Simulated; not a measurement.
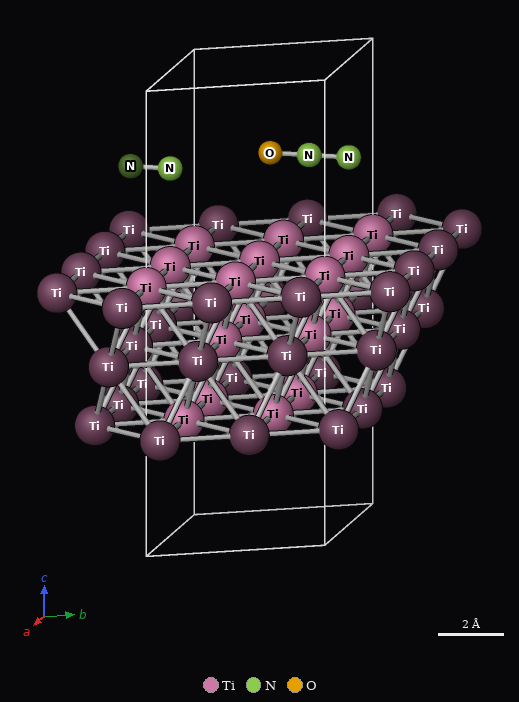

*The input geometry (ball-and-stick view of the cell of the calculation, with the vacuum cut short, seen slightly off an axis; neighbours outside the cell are drawn fainter). An atom can appear more than once, as a periodic image.*

Run report: Ti$_{12}$N$_{2}$O, geometry relaxation (part 1 of 4)

- system: Ti$_{12}$N$_{2}$O (slab, 15 atoms in the cell)
- method: DFT PBE+D3(BJ), scalar-relativistic, plane waves, PAW, no spin polarisation

The structure derives from an entry of the Crystallography Open Database. The input holds or restrains some coordinates. Forces given for the steps count only the free coordinates. It belongs to a series of runs on one base structure; here: 1 N2O a cell, tilted, over a top Ti site.

### The input
```yaml
crystal:
  lattice:
    - [5.7102790035, 0.0, 0.0]
    - [-2.8551395017, 4.9452466797, 0.0]
    - [0.0, 0.0, 22.8410232825]
  atoms:
    - { symbol: Ti, position: [0.3333333333, 0.1666666667, 0.3502470052] }
    - { symbol: Ti, position: [0.3333333333, 0.6666666667, 0.3502470052] }
    - { symbol: Ti, position: [0.8333333333, 0.1666666667, 0.3502470052] }
    - { symbol: Ti, position: [0.8333333333, 0.6666666667, 0.3502470052] }
    - { symbol: Ti, position: [0.6666666667, 0.3333333333, 0.4486128307] }
    - { symbol: Ti, position: [0.6666666667, 0.8333333333, 0.4486128307] }
    - { symbol: Ti, position: [0.1666666667, 0.3333333333, 0.4486128307] }
    - { symbol: Ti, position: [0.1666666667, 0.8333333333, 0.4486128307] }
    - { symbol: Ti, position: [0.0, 0.5, 0.5467789869] }
    - { symbol: Ti, position: [0.0, 0.0, 0.5467789869] }
    - { symbol: Ti, position: [0.5, 0.5, 0.5467789869] }
    - { symbol: Ti, position: [0.5, 0.0, 0.5467789869] }
    - { symbol: "N", position: [0.5, 0.0, 0.6833753189] }
    - { symbol: "N", position: [0.449814252, -0.2354563806, 0.6873199758] }
    - { symbol: O, position: [0.4005369419, -0.4667155905, 0.6911945833] }
basis:
  ecutwfc: 420
kpoints:
  mp_grid: { grid: [4, 4, 1] }
hamiltonian:
  xc: pbe
  dispersion: d3bj
scf:
  occupations: { method: gaussian, width: 0.1 }
output:
  forces: true
  eigenvalues: true
  write_density: true
  write_potential: true
  elf: true
  volumetric_format: npy
relax:
  adjacent_minimum: "off"
  f_tol: 0.04
  max_steps: 100
  constraints: [{ sites: [0, 1, 2, 3] }]
efield:
  axis: 3
  dipole_correction: true
  ramp_width: 0.04
```

Machine: 4 threads of Intel Xeon (Sapphire Rapids), 16 GiB of memory available, shared host.

Command:
```bash
dft run input.yaml --threads 4 --pin off --max-ram 10240MiB --backend cpu --events-out ev --progress --plain --runs-dir out
```

### The program's output
```
Engine: dft, x86_64-unknown-linux-gnu
Pseudopotentials: kind: paw
Pseudopotential: Ti, paw, valence charge 12, recommended cutoff 420 eV (normal), Ti.paw
Pseudopotential: N, paw, valence charge 5, recommended cutoff 420 eV (normal), N.paw
Pseudopotential: O, paw, valence charge 6, recommended cutoff 420 eV (normal), O.paw
Functional definition: PBE
  parameter kappa = 0.804
  parameter beta = 0.06672455060314922
  exchange = pbe_x(kappa = kappa, mu = beta*pi^2/3)
  correlation = pbe_c(beta = beta)
Crystal: 15 atoms, lattice volume = 645.002 Å³
Basis set: ecut = 420 eV, 12701 PW (Γ), exchange–correlation on 80×80×320 points (8 copies of the dense FFT grid, shifted against one another)
Bands: 96, of which v1, the nominal top of the filled ones, is band 80 counted from 1 (79 counted from 0)
Symmetry: 1 space group operations
Space group: P1 (ITA 1), of the structure as read, at distance tolerance 8.6e-5 Å
k-points: 10 of 16 (time reversal used)
Non-local potential: Ti, projectors of the file, l = 0: 3, l = 1: 2, l = 2: 3, l = 3: 1
Non-local potential: N, projectors of the file, l = 0: 2, l = 1: 2, l = 2: 1
Non-local potential: O, projectors of the file, l = 0: 2, l = 1: 2, l = 2: 1
PAW form: soft (Blöchl's): semilocal exchange-correlation on the pseudo side does not see the compensation charge
PAW one-centre angular grid: Ti, 590 points (default); XC on 64 Gauss nodes
PAW one-centre angular grid: N, 110 points (default); XC on 64 Gauss nodes
PAW one-centre angular grid: O, 110 points (default); XC on 64 Gauss nodes
Initial density: superposition of atomic densities (neutral atoms: chi_scale 0, normalization atom), corrected by the library's trained network
Initial wavefunctions: pseudopotential atomic-orbital guess
Functional: x = pbe(κ = 0.804, μ = 0.2195149727645171), c = pbe(β = 0.06672455060314922)
SCF iter   1: F=—  HF=-31326.358879 eV  |F-HF|=—  |Δ(HF+E_count)|=         —  Δρ=6.48e-3  dr2=6.98e-1  ethr=1.77e-3  p=0.006 e·Å  D=1.67e-3 V/Å  ΔV_dip=-0.04 eV  dr2_dipole=4.25e-2  V_vac-E_F(+/−)=4.24/4.28 eV  ⟨swp⟩=10.1  Hψ=4474  notcnv=0
efield: sawtooth ramp at fractional position 0.0007 (placed from the atoms, in the widest stretch of the axis that holds none; the zero of the levels goes with the place), width 0.0400; the density the first Hamiltonian is built on has a dipole p = 0.006 e·Å; the dipole correction subtracts the counter field D = 1.67e-3 V/Å, which shifts the + side's vacuum level by -0.04 eV against the − side's; the planar-averaged density in the ramp window peaks in size at 1.2e-4 e/Å³
preconditioner: auto → LDOS  [metal: Δε(μ)=0.038 eV  Ē_g=3.309 eV  σ=0.100 eV  W_gap=0.21  n_scr=92 (ndim 8)  ℏωp=11.3 eV  f_vac=0.557  D(μ)=21.54/eV (n_scr^D=148)  β→1.0]
SCF iter   2: F=—  HF=-31326.320609 eV  |F-HF|=—  |Δ(HF+E_count)|=   3.83e-2  Δρ=4.44e-3  dr2=1.64e-1  ethr=4.36e-4  p=0.042 e·Å  D=1.19e-2 V/Å  ΔV_dip=-0.27 eV  dr2_dipole=9.78e-4  V_vac-E_F(+/−)=4.33/4.60 eV  ⟨swp⟩=2.5  Hψ=1568  notcnv=0  defer=39
SCF iter   3: F=—  HF=-31326.318690 eV  |F-HF|=—  |Δ(HF+E_count)|=   1.92e-3  Δρ=3.88e-3  dr2=1.38e-1  ethr=1.02e-4  p=0.065 e·Å  D=1.82e-2 V/Å  ΔV_dip=-0.42 eV  dr2_dipole=5.52e-3  V_vac-E_F(+/−)=4.17/4.59 eV  ⟨swp⟩=3.0  Hψ=1412  notcnv=0  defer=39
SCF iter   4: F=—  HF=-31326.304131 eV  |F-HF|=—  |Δ(HF+E_count)|=   1.46e-2  Δρ=1.25e-3  dr2=2.43e-2  ethr=8.61e-5  p=0.073 e·Å  D=2.05e-2 V/Å  ΔV_dip=-0.47 eV  dr2_dipole=3.47e-3  V_vac-E_F(+/−)=4.14/4.61 eV  ⟨swp⟩=2.1  Hψ=1257  notcnv=0  defer=15
SCF iter   5: F=—  HF=-31326.302451 eV  |F-HF|=—  |Δ(HF+E_count)|=   1.68e-3  Δρ=4.31e-4  dr2=3.86e-3  ethr=1.52e-5  p=0.075 e·Å  D=2.09e-2 V/Å  ΔV_dip=-0.48 eV  dr2_dipole=8.22e-4  V_vac-E_F(+/−)=4.15/4.63 eV  ⟨swp⟩=2.0  Hψ=1236  notcnv=0  defer=15
SCF iter   6: F=—  HF=-31326.302361 eV  |F-HF|=—  |Δ(HF+E_count)|=   8.97e-5  Δρ=1.56e-4  dr2=4.90e-4  ethr=2.41e-6  p=0.077 e·Å  D=2.15e-2 V/Å  ΔV_dip=-0.49 eV  dr2_dipole=1.58e-4  V_vac-E_F(+/−)=4.15/4.64 eV  ⟨swp⟩=2.1  Hψ=1226  notcnv=0  defer=16
SCF iter   7: F=—  HF=-31326.302438 eV  |F-HF|=—  |Δ(HF+E_count)|=   7.68e-5  Δρ=4.82e-5  dr2=4.35e-5  ethr=3.07e-7  p=0.076 e·Å  D=2.13e-2 V/Å  ΔV_dip=-0.49 eV  dr2_dipole=3.57e-6  V_vac-E_F(+/−)=4.16/4.64 eV  ⟨swp⟩=2.1  Hψ=1270  notcnv=0  defer=16
SCF iter   8: F=-31326.302453 eV  HF=-31326.302450 eV  |F-HF|=3.67e-6  |Δ(HF+E_count)|=   1.18e-5  Δρ=2.02e-5  dr2=7.15e-6  ethr=2.50e-8  p=0.076 e·Å  D=2.12e-2 V/Å  ΔV_dip=-0.48 eV  dr2_dipole=3.47e-8  V_vac-E_F(+/−)=4.16/4.64 eV  ⟨swp⟩=29.9  Hψ=10830  notcnv=0
SCF 1 converged in 8 iterations: F = -31326.302453 eV  dr2 = 7.15e-6
  greatest PAW one-centre occupation: 0.999 electrons in one spin orbital (limit 2), on the Ti atom at site 6 (counted from 0), in its partial waves of l = 0
relax step   1: F+E_penalty+E_count = -31326.30245328 eV  Δ(F+E_penalty+E_count) = +0.000e0 eV  max|allowed force component| = 6.578e0 eV/Å  Δτ_max = 0.0000 Å  (8 SCF iters, dr2 threshold 4.00e-5 eV, accepted)
Initial density: handed on by an earlier stage of this run
Initial wavefunctions: those handed on with the density
iter 1 solved again at ethr=1.47e-4 eV; its pass at ethr=3.10e-3 eV (dr2=2.35e-1 eV) is discarded
SCF iter   1: F=—  HF=-31326.695714 eV  |F-HF|=—  |Δ(HF+E_count)|=         —  Δρ=8.97e-3  dr2=2.35e-1  ethr=1.47e-4  p=0.076 e·Å  D=2.12e-2 V/Å  ΔV_dip=-0.48 eV  dr2_dipole=6.14e-3  V_vac-E_F(+/−)=4.16/4.65 eV  ⟨swp⟩=2.0  Hψ=3203  notcnv=0  defer=20
efield: sawtooth ramp at fractional position 0.0007 (handed on by an earlier solve), width 0.0400; the density the first Hamiltonian is built on has a dipole p = 0.076 e·Å; the dipole correction subtracts the counter field D = 2.12e-2 V/Å, which shifts the + side's vacuum level by -0.48 eV against the − side's; the planar-averaged density in the ramp window peaks in size at 2.4e-6 e/Å³
preconditioner: auto → LDOS  [metal: Δε(μ)=0.058 eV  Ē_g=3.471 eV  σ=0.100 eV  W_gap=0.32  n_scr=92 (ndim 8)  ℏωp=11.3 eV  f_vac=0.554  D(μ)=22.37/eV (n_scr^D=162)  β→1.0]
SCF iter   2: F=—  HF=-31326.691250 eV  |F-HF|=—  |Δ(HF+E_count)|=   4.46e-3  Δρ=4.52e-3  dr2=1.18e-1  ethr=1.47e-4  p=0.103 e·Å  D=2.89e-2 V/Å  ΔV_dip=-0.66 eV  dr2_dipole=9.55e-4  V_vac-E_F(+/−)=3.98/4.64 eV  ⟨swp⟩=3.0  Hψ=1369  notcnv=0  defer=20
SCF iter   3: F=—  HF=-31326.670043 eV  |F-HF|=—  |Δ(HF+E_count)|=   2.12e-2  Δρ=2.59e-3  dr2=4.87e-2  ethr=7.39e-5  p=0.090 e·Å  D=2.54e-2 V/Å  ΔV_dip=-0.58 eV  dr2_dipole=2.21e-5  V_vac-E_F(+/−)=4.06/4.64 eV  ⟨swp⟩=3.0  Hψ=1378  notcnv=0  defer=20
SCF iter   4: F=—  HF=-31326.662196 eV  |F-HF|=—  |Δ(HF+E_count)|=   7.85e-3  Δρ=6.81e-4  dr2=2.84e-3  ethr=3.04e-5  p=0.090 e·Å  D=2.52e-2 V/Å  ΔV_dip=-0.58 eV  dr2_dipole=9.84e-6  V_vac-E_F(+/−)=4.06/4.64 eV  ⟨swp⟩=2.1  Hψ=1087  notcnv=0  defer=20
SCF iter   5: F=—  HF=-31326.661741 eV  |F-HF|=—  |Δ(HF+E_count)|=   4.55e-4  Δρ=1.81e-4  dr2=2.50e-4  ethr=1.77e-6  p=0.090 e·Å  D=2.53e-2 V/Å  ΔV_dip=-0.58 eV  dr2_dipole=4.17e-6  V_vac-E_F(+/−)=4.06/4.64 eV  ⟨swp⟩=3.0  Hψ=1325  notcnv=0  defer=20
SCF iter   6: F=-31326.661776 eV  HF=-31326.661773 eV  |F-HF|=3.24e-6  |Δ(HF+E_count)|=   3.17e-5  Δρ=6.38e-5  dr2=4.26e-5  ethr=6.25e-8  p=0.091 e·Å  D=2.55e-2 V/Å  ΔV_dip=-0.58 eV  dr2_dipole=3.75e-8  V_vac-E_F(+/−)=4.06/4.64 eV  ⟨swp⟩=26.5  Hψ=9963  notcnv=0
SCF 2 converged in 6 iterations: F = -31326.661776 eV  dr2 = 4.26e-5
relax step   2: F+E_penalty+E_count = -31326.66177632 eV  Δ(F+E_penalty+E_count) = -3.593e-1 eV  max|allowed force component| = 2.420e0 eV/Å  Δτ_max = 0.1942 Å  (6 SCF iters, dr2 threshold 1.00e-4 eV, accepted)
[... from here on the SCF iterations and repeated set-up lines of each step are left out, up to the last step ...]
SCF 3 converged in 6 iterations: F = -31326.709708 eV  dr2 = 2.91e-5
relax step   3: F+E_penalty+E_count = -31326.70970798 eV  Δ(F+E_penalty+E_count) = -4.793e-2 eV  max|allowed force component| = 1.958e0 eV/Å  Δτ_max = 0.1103 Å  (6 SCF iters, dr2 threshold 1.00e-4 eV, accepted)
SCF 4 converged in 7 iterations: F = -31326.782146 eV  dr2 = 1.16e-5
relax step   4: F+E_penalty+E_count = -31326.78214593 eV  Δ(F+E_penalty+E_count) = -7.244e-2 eV  max|allowed force component| = 1.001e0 eV/Å  Δτ_max = 0.1338 Å  (7 SCF iters, dr2 threshold 1.00e-4 eV, accepted)
SCF 5 converged in 7 iterations: F = -31326.895707 eV  dr2 = 1.26e-5
relax step   5: F+E_penalty+E_count = -31326.89570706 eV  Δ(F+E_penalty+E_count) = -1.136e-1 eV  max|allowed force component| = 1.132e0 eV/Å  Δτ_max = 0.1952 Å  (7 SCF iters, dr2 threshold 1.00e-4 eV, accepted)
SCF 6 converged in 6 iterations: F = -31326.995976 eV  dr2 = 4.60e-5
relax step   6: F+E_penalty+E_count = -31326.99597625 eV  Δ(F+E_penalty+E_count) = -1.003e-1 eV  max|allowed force component| = 1.268e0 eV/Å  Δτ_max = 0.1990 Å  (6 SCF iters, dr2 threshold 1.00e-4 eV, accepted)
SCF 7 converged in 7 iterations: F = -31327.090018 eV  dr2 = 2.61e-5
relax step   7: F+E_penalty+E_count = -31327.09001815 eV  Δ(F+E_penalty+E_count) = -9.404e-2 eV  max|allowed force component| = 9.706e-1 eV/Å  Δτ_max = 0.2000 Å  (7 SCF iters, dr2 threshold 1.00e-4 eV, accepted)
SCF 8 converged in 7 iterations: F = -31327.189172 eV  dr2 = 1.99e-5
relax step   8: F+E_penalty+E_count = -31327.18917201 eV  Δ(F+E_penalty+E_count) = -9.915e-2 eV  max|allowed force component| = 8.364e-1 eV/Å  Δτ_max = 0.2000 Å  (7 SCF iters, dr2 threshold 1.00e-4 eV, accepted)
SCF 9 converged in 7 iterations: F = -31327.282283 eV  dr2 = 3.11e-5
relax step   9: F+E_penalty+E_count = -31327.28228293 eV  Δ(F+E_penalty+E_count) = -9.311e-2 eV  max|allowed force component| = 4.701e-1 eV/Å  Δτ_max = 0.2000 Å  (7 SCF iters, dr2 threshold 1.00e-4 eV, accepted)
SCF 10 converged in 7 iterations: F = -31327.330552 eV  dr2 = 2.48e-5
relax step  10: F+E_penalty+E_count = -31327.33055246 eV  Δ(F+E_penalty+E_count) = -4.827e-2 eV  max|allowed force component| = 8.134e-1 eV/Å  Δτ_max = 0.1972 Å  (7 SCF iters, dr2 threshold 6.98e-5 eV, accepted)
SCF 11 converged in 7 iterations: F = -31327.402361 eV  dr2 = 4.19e-5
relax step  11: F+E_penalty+E_count = -31327.40236068 eV  Δ(F+E_penalty+E_count) = -7.181e-2 eV  max|allowed force component| = 9.928e-1 eV/Å  Δτ_max = 0.1941 Å  (7 SCF iters, dr2 threshold 1.00e-4 eV, accepted)
SCF 12 converged in 9 iterations: F = -31327.625111 eV  dr2 = 7.62e-5
relax step  12: F+E_penalty+E_count = -31327.62511090 eV  Δ(F+E_penalty+E_count) = -2.228e-1 eV  max|allowed force component| = 1.460e0 eV/Å  Δτ_max = 0.1902 Å  (9 SCF iters, dr2 threshold 1.00e-4 eV, accepted)
SCF 13 converged in 7 iterations: F = -31327.901689 eV  dr2 = 3.56e-5
relax step  13: F+E_penalty+E_count = -31327.90168938 eV  Δ(F+E_penalty+E_count) = -2.766e-1 eV  max|allowed force component| = 1.496e0 eV/Å  Δτ_max = 0.1944 Å  (7 SCF iters, dr2 threshold 1.00e-4 eV, accepted)
SCF 14 converged in 6 iterations: F = -31328.168738 eV  dr2 = 7.62e-5
relax step  14: F+E_penalty+E_count = -31328.16873812 eV  Δ(F+E_penalty+E_count) = -2.670e-1 eV  max|allowed force component| = 2.317e0 eV/Å  Δτ_max = 0.1978 Å  (6 SCF iters, dr2 threshold 1.00e-4 eV, accepted)
SCF 15 converged in 6 iterations: F = -31328.378154 eV  dr2 = 4.00e-5
relax step  15: F+E_penalty+E_count = -31328.37815358 eV  Δ(F+E_penalty+E_count) = -2.094e-1 eV  max|allowed force component| = 8.810e-1 eV/Å  Δτ_max = 0.1949 Å  (6 SCF iters, dr2 threshold 1.00e-4 eV, accepted)
SCF 16 converged in 6 iterations: F = -31328.566771 eV  dr2 = 8.05e-5
relax step  16: F+E_penalty+E_count = -31328.56677139 eV  Δ(F+E_penalty+E_count) = -1.886e-1 eV  max|allowed force component| = 1.297e0 eV/Å  Δτ_max = 0.1966 Å  (6 SCF iters, dr2 threshold 1.00e-4 eV, accepted)
SCF 17 converged in 6 iterations: F = -31328.697630 eV  dr2 = 5.42e-5
relax step  17: F+E_penalty+E_count = -31328.69762952 eV  Δ(F+E_penalty+E_count) = -1.309e-1 eV  max|allowed force component| = 4.944e-1 eV/Å  Δτ_max = 0.1926 Å  (6 SCF iters, dr2 threshold 1.00e-4 eV, accepted)
SCF 18 converged in 6 iterations: F = -31328.772566 eV  dr2 = 1.89e-5
relax step  18: F+E_penalty+E_count = -31328.77256561 eV  Δ(F+E_penalty+E_count) = -7.494e-2 eV  max|allowed force component| = 3.366e-1 eV/Å  Δτ_max = 0.1932 Å  (6 SCF iters, dr2 threshold 3.55e-5 eV, accepted)
SCF 19 converged in 7 iterations: F = -31328.818921 eV  dr2 = 2.56e-6
relax step  19: F+E_penalty+E_count = -31328.81892110 eV  Δ(F+E_penalty+E_count) = -4.636e-2 eV  max|allowed force component| = 3.370e-1 eV/Å  Δτ_max = 0.1881 Å  (7 SCF iters, dr2 threshold 1.65e-5 eV, accepted)
SCF 20 converged in 5 iterations: F = -31328.820440 eV  dr2 = 2.35e-5
relax step  20: F+E_penalty+E_count = -31328.82043990 eV  Δ(F+E_penalty+E_count) = -1.519e-3 eV  max|allowed force component| = 1.318e0 eV/Å  Δτ_max = 0.1357 Å  (5 SCF iters, dr2 threshold 5.27e-5 eV, accepted)
SCF 21 converged in 4 iterations: F = -31328.830886 eV  dr2 = 3.14e-5
relax step  21: F+E_penalty+E_count = -31328.83088621 eV  Δ(F+E_penalty+E_count) = -1.045e-2 eV  max|allowed force component| = 1.213e0 eV/Å  Δτ_max = 0.0483 Å  (4 SCF iters, dr2 threshold 1.00e-4 eV, accepted)
SCF 22 converged in 6 iterations: F = -31328.870574 eV  dr2 = 4.53e-5
relax step  22: F+E_penalty+E_count = -31328.87057357 eV  Δ(F+E_penalty+E_count) = -3.969e-2 eV  max|allowed force component| = 1.096e0 eV/Å  Δτ_max = 0.1940 Å  (6 SCF iters, dr2 threshold 1.00e-4 eV, accepted)
SCF 23 converged in 5 iterations: F = -31328.967856 eV  dr2 = 5.87e-5
relax step  23: F+E_penalty+E_count = -31328.96785649 eV  Δ(F+E_penalty+E_count) = -9.728e-2 eV  max|allowed force component| = 8.712e-1 eV/Å  Δτ_max = 0.1993 Å  (5 SCF iters, dr2 threshold 1.00e-4 eV, accepted)
SCF 24 converged in 7 iterations: F = -31329.164901 eV  dr2 = 1.89e-5
relax step  24: F+E_penalty+E_count = -31329.16490063 eV  Δ(F+E_penalty+E_count) = -1.970e-1 eV  max|allowed force component| = 7.490e-1 eV/Å  Δτ_max = 0.1969 Å  (7 SCF iters, dr2 threshold 1.00e-4 eV, accepted)
SCF 25 converged in 8 iterations: F = -31329.398126 eV  dr2 = 3.65e-6
relax step  25: F+E_penalty+E_count = -31329.39812610 eV  Δ(F+E_penalty+E_count) = -2.332e-1 eV  max|allowed force component| = 5.321e-1 eV/Å  Δτ_max = 0.1950 Å  (8 SCF iters, dr2 threshold 1.00e-4 eV, accepted)
SCF 26 converged in 7 iterations: F = -31329.509255 eV  dr2 = 7.72e-6
relax step  26: F+E_penalty+E_count = -31329.50925479 eV  Δ(F+E_penalty+E_count) = -1.111e-1 eV  max|allowed force component| = 1.562e0 eV/Å  Δτ_max = 0.1986 Å  (7 SCF iters, dr2 threshold 1.00e-4 eV, accepted)
SCF 27 converged in 6 iterations: F = -31329.780720 eV  dr2 = 7.62e-6
relax step  27: F+E_penalty+E_count = -31329.78072043 eV  Δ(F+E_penalty+E_count) = -2.715e-1 eV  max|allowed force component| = 1.346e0 eV/Å  Δτ_max = 0.1946 Å  (6 SCF iters, dr2 threshold 1.00e-4 eV, accepted)
SCF 28 converged in 6 iterations: F = -31330.000174 eV  dr2 = 6.44e-6
relax step  28: F+E_penalty+E_count = -31330.00017448 eV  Δ(F+E_penalty+E_count) = -2.195e-1 eV  max|allowed force component| = 8.498e-1 eV/Å  Δτ_max = 0.1948 Å  (6 SCF iters, dr2 threshold 1.00e-4 eV, accepted)
SCF 29 converged in 6 iterations: F = -31330.119735 eV  dr2 = 7.21e-6
relax step  29: F+E_penalty+E_count = -31330.11973505 eV  Δ(F+E_penalty+E_count) = -1.196e-1 eV  max|allowed force component| = 4.773e-1 eV/Å  Δτ_max = 0.1947 Å  (6 SCF iters, dr2 threshold 1.00e-4 eV, accepted)
SCF 30 converged in 6 iterations: F = -31330.165606 eV  dr2 = 2.26e-5
relax step  30: F+E_penalty+E_count = -31330.16560631 eV  Δ(F+E_penalty+E_count) = -4.587e-2 eV  max|allowed force component| = 1.066e0 eV/Å  Δτ_max = 0.1920 Å  (6 SCF iters, dr2 threshold 7.19e-5 eV, accepted)
SCF 31 converged in 5 iterations: F = -31330.262392 eV  dr2 = 6.25e-5
relax step  31: F+E_penalty+E_count = -31330.26239207 eV  Δ(F+E_penalty+E_count) = -9.679e-2 eV  max|allowed force component| = 9.469e-1 eV/Å  Δτ_max = 0.1636 Å  (5 SCF iters, dr2 threshold 1.00e-4 eV, accepted)
SCF 32 converged in 6 iterations: F = -31330.336431 eV  dr2 = 2.03e-5
relax step  32: F+E_penalty+E_count = -31330.33643077 eV  Δ(F+E_penalty+E_count) = -7.404e-2 eV  max|allowed force component| = 8.084e-1 eV/Å  Δτ_max = 0.1921 Å  (6 SCF iters, dr2 threshold 1.00e-4 eV, accepted)
SCF 33 converged in 5 iterations: F = -31330.534983 eV  dr2 = 6.76e-5
relax step  33: F+E_penalty+E_count = -31330.53498334 eV  Δ(F+E_penalty+E_count) = -1.986e-1 eV  max|allowed force component| = 1.154e0 eV/Å  Δτ_max = 0.1961 Å  (5 SCF iters, dr2 threshold 1.00e-4 eV, accepted)
SCF 34 converged in 7 iterations: F = -31331.156627 eV  dr2 = 4.58e-6
```

Time and hardware: the PBE+D3(BJ) relaxation behind this (15 atoms in its input) needed 10 min on 4 threads of Intel Xeon Platinum 8488C (Sapphire Rapids). The machine was shared with other jobs. The program was a development build.
